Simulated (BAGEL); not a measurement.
# OF2 (oxygen difluoride) at HF/3-21G (density fitting with cc-pvqz-jkfit)

What is the vertical singlet–triplet gap of OF2 (oxygen difluoride) at HF/3-21G (density fitting with cc-pvqz-jkfit)? 

The calculation is run with BAGEL 1.2.2.

2 further runs of the same task are left out: 2 that didn't finish.

**The experiment to reproduce.**

From NIST CCCBDB, for the gas: dipole moment 0.3 D.

How close the calculation comes is told below.

## Step 1: Starting point

The species is OF2 (3 atoms), meant as a singlet with charge 0. As SMILES, `FOF`. The shape is that of a PBE0-D4/def2-TZVP optimisation.

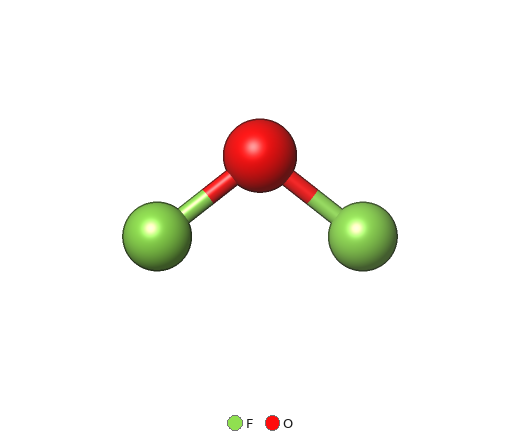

The structure, seen from a chosen angle (fluorine green, oxygen red).

## Step 2: The energy at HF/3-21G (density fitting with cc-pvqz-jkfit)

Contents of hf.json:

```json
{ "bagel": [

{
  "title": "molecule",
  "basis": "3-21g",
  "df_basis": "cc-pvqz-jkfit",
  "angstrom": "true",
  "geometry": [
    { "atom": "F", "xyz": [       0.953290,      -0.339960,       0.488270 ] },
    { "atom": "O", "xyz": [       0.000520,       0.563910,       0.062040 ] },
    { "atom": "F", "xyz": [      -0.953810,      -0.223960,      -0.550310 ] }
  ]
},

{
  "title": "hf"
},

{
  "title": "print",
  "file": "orbitals.molden",
  "orbitals": "true"
}

]}
```

The run is started by

```sh
BAGEL_NUM_THREADS=1 BAGEL hf.json > hf.out
```

Standard output:

```text
* using 1 threads per process

  ===============================================================
  ===============================================================

  *** Geometry ***

  { "atom" : "F", "xyz" : [      1.801457,     -0.642431,      0.922697 ] },
  { "atom" : "O", "xyz" : [      0.000983,      1.065635,      0.117239 ] },
  { "atom" : "F", "xyz" : [     -1.802440,     -0.423223,     -1.039935 ] },

  Number of auxiliary basis functions:      318

  Since a DF basis is specified, we compute 2- and 3-index integrals:
    o Being stored without compression. Storage requirement is 0.002 GB

  Number of basis functions:       27
  Number of electrons      :       26

    * METHOD: MOLECULE                             0.06

  *** RHF ***

  === Nuclear Repulsion ===
    74.8993263290

      * DIIS with orbital gradients will be used.

  === RHF iteration (3-21g) ===
      0       -271.91312136          0.04084654           0.01
      1       -271.95941540          0.03228814           0.01
      2       -272.00607210          0.00278026           0.01
      3       -272.00733479          0.00073648           0.01
      4       -272.00745072          0.00019894           0.01
      5       -272.00745776          0.00005524           0.01
      6       -272.00745831          0.00001494           0.01
      7       -272.00745835          0.00000484           0.01
      8       -272.00745835          0.00000332           0.01
      9       -272.00745835          0.00000032           0.01
     10       -272.00745835          0.00000012           0.01
     11       -272.00745835          0.00000004           0.01
     12       -272.00745835          0.00000002           0.01
     13       -272.00745835          0.00000001           0.01
    * SCF iteration converged.

    * Permanent dipole moment:
           (   -0.000086,    -0.087890,    -0.009672) a.u.

    * METHOD: HF                                   0.12

    * METHOD: PRINT                                0.00

  ===============================================================
```

Wall time 0.35 s (1 thread of Arm Neoverse V2, shared host).

## Step 3: The triplet, same level

Contents of job.json:

```json
{ "bagel" : [

{
  "title" : "molecule",
  "basis" : "3-21g",
  "df_basis" : "cc-pvqz-jkfit",
  "angstrom" : "true",
  "geometry" : [
    { "atom" : "F", "xyz" : [       0.953290,      -0.339960,       0.488270 ] },
    { "atom" : "O", "xyz" : [       0.000520,       0.563910,       0.062040 ] },
    { "atom" : "F", "xyz" : [      -0.953810,      -0.223960,      -0.550310 ] }
  ]
},

{
  "title" : "uhf",
  "nopen" : 2
},

{
  "title" : "print",
  "file" : "orbitals.molden",
  "orbitals" : "true"
}

]}
```

The run is started by

```sh
BAGEL_NUM_THREADS=1 BAGEL job.json > job.out
```

Standard output:

```text
* using 1 threads per process

  ===============================================================
  ===============================================================

  *** Geometry ***

  { "atom" : "F", "xyz" : [      1.801457,     -0.642431,      0.922697 ] },
  { "atom" : "O", "xyz" : [      0.000983,      1.065635,      0.117239 ] },
  { "atom" : "F", "xyz" : [     -1.802440,     -0.423223,     -1.039935 ] },

  Number of auxiliary basis functions:      318

  Since a DF basis is specified, we compute 2- and 3-index integrals:
    o Being stored without compression. Storage requirement is 0.002 GB

  Number of basis functions:       27
  Number of electrons      :       26

    * METHOD: MOLECULE                             0.06

  *** Open-shell HF ***

  === Nuclear Repulsion ===
    74.8993263290

      * DIIS with orbital gradients will be used.

  === UHF iteration (3-21g) ===
      0       -271.73914424          0.07943954           0.01
      1       -271.79316814          0.06925571           0.01
      2       -271.82651846          0.05304961           0.01
      3       -271.86751142          0.00459277           0.01
      4       -271.87206156          0.00299909           0.01
      5       -271.87496047          0.00140843           0.01
      6       -271.87575937          0.00042536           0.01
      7       -271.87583362          0.00022892           0.01
      8       -271.87586798          0.00010082           0.01
      9       -271.87587468          0.00004864           0.01
     10       -271.87587555          0.00002074           0.01
     11       -271.87587560          0.00000809           0.01
     12       -271.87587561          0.00000321           0.01
     13       -271.87587561          0.00000169           0.01
     14       -271.87587561          0.00000109           0.01
     15       -271.87587561          0.00000092           0.01
     16       -271.87587561          0.00000093           0.01
     17       -271.87587561          0.00000091           0.01
     18       -271.87587561          0.00000091           0.01
     19       -271.87587561          0.00000092           0.01
     20       -271.87587561          0.00000092           0.01
     21       -271.87587561          0.00000090           0.01
     22       -271.87587561          0.00000088           0.01
     23       -271.87587561          0.00000081           0.01
     24       -271.87587561          0.00000069           0.01
     25       -271.87587560          0.00000051           0.01
     26       -271.87587560          0.00000027           0.01
     27       -271.87587560          0.00000014           0.01
     28       -271.87587560          0.00000007           0.01
     29       -271.87587560          0.00000003           0.01
     30       -271.87587560          0.00000002           0.02
     31       -271.87587560          0.00000001           0.01
    * SCF iteration converged.

    * S^2 (UHF) is 2.1061

    * Permanent dipole moment:
           (   -0.000119,    -0.472444,    -0.051802) a.u.

    * METHOD: UHF                                  0.48

    * METHOD: PRINT                                0.00

  ===============================================================
```

Run time: 0.71 s. Hardware: 1 thread of Arm Neoverse V2, shared host.

## Step 4: Outcome

Level: HF/3-21G (density fitting with cc-pvqz-jkfit).

```
                                        quantity          value
                           singlet: total energy  -272.00746 Eh
                          singlet: dipole moment         0.22 D
                            singlet: HOMO energy      -15.28 eV
                            singlet: LUMO energy        4.54 eV
                          singlet: HOMO–LUMO gap       19.82 eV
                           triplet: total energy  -271.87588 Eh
                          triplet: dipole moment         1.21 D
                                   triplet: ⟨S²⟩          2.106
vertical energy of the triplet above the singlet       3.581 eV
```

What this shows: At this shape the triplet lies 3.58 eV (345 kJ/mol) above the singlet. At HF/3-21G: The measured dipole moment is 0.30 D (NIST CCCBDB); the computed value is 0.08 D (25 %) too low. ⟨S²⟩ (triplet) is 2.11 where a pure triplet has 2.00: the reference is spin-contaminated.
